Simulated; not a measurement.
# N on the O site in SiO₂: how the atoms around it move

N on the O site in SiO₂, a crystal with space group P3₁21: charge state +1, in a supercell of 72 atoms. The atoms were relaxed with r²SCAN.

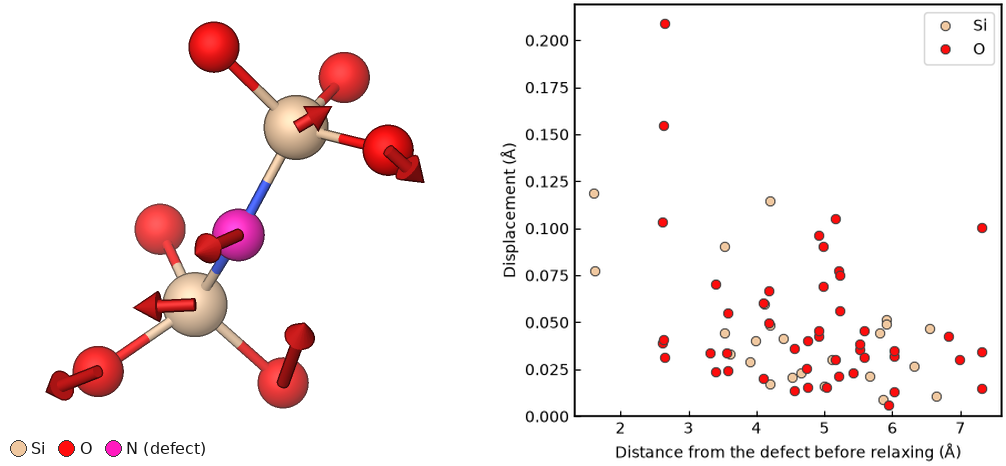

Left: the surroundings of the defect before relaxing, with arrows 7 times as long as the displacements. Right: how far each other atom moves.

The nearest neighbours of the N atom are two Si. Their distance from it grows from 1.61 to 1.73 Å on average. N itself leaves the site's centre by 0.16 Å. The largest displacement of another atom is 0.21 Å; beyond 4.9 Å, half the shortest distance between a defect and its periodic image, no atom moves by more than 0.11 Å.

Run time: 4 min on 8 threads of Arm Neoverse V2, shared host (relaxation of atoms, r2SCAN, Si24NO47, 72 atoms, charge +1, k-mesh 1×1×1, cutoff 500 eV).
